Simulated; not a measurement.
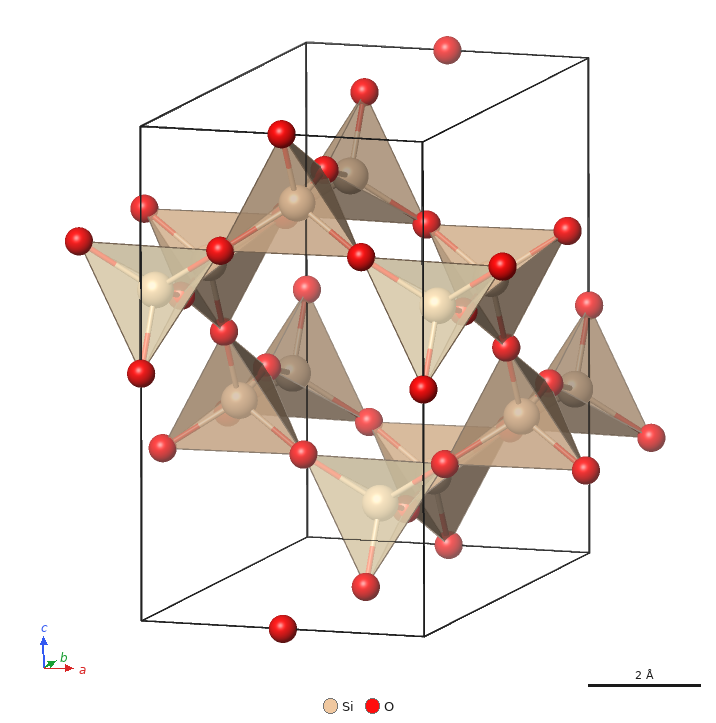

The crystal in a polyhedral representation, seen slightly off an axis. Thin lines show the drawn cell (a repeat of the simulation cell), with boundary atoms drawn in all their periodic places. Some neighbours outside the box are added.

SiO$_{2}$, a = 5.29 Å, b = 9.70 Å, c = 8.98 Å, α = 90.49°, β = 90.27°, γ = 89.71°.

Run with an electronic-structure code, DFT PBE, scalar-relativistic, plane waves, PAW and these settings: a 420 eV plane-wave basis, k-points about 0.23 Å⁻¹ apart, Gaussian smearing of 0.02 eV, no spin polarisation.

Question: Predict the gap.

Answer: An insulator at this level, with a gap of 5.36 eV.

Question: Under what pressure is the structure?

Answer: The computed pressure is -1.0 GPa (stretched: it would shrink).

The cell started as a structure listed in the Materials Project. Earlier steps of the study, as a rule a relaxation of our own, may have changed the cell and positions, so they can lie some per cent off the listed ones. It went into a calculation with the program.

Timing: the run behind this (12 atoms in its input, 3 SCF iterations) took 78 s of wall time on 2 threads of Arm Neoverse V2, with a peak memory of 0.99 GiB. The host was shared with other jobs. The program was a development build.
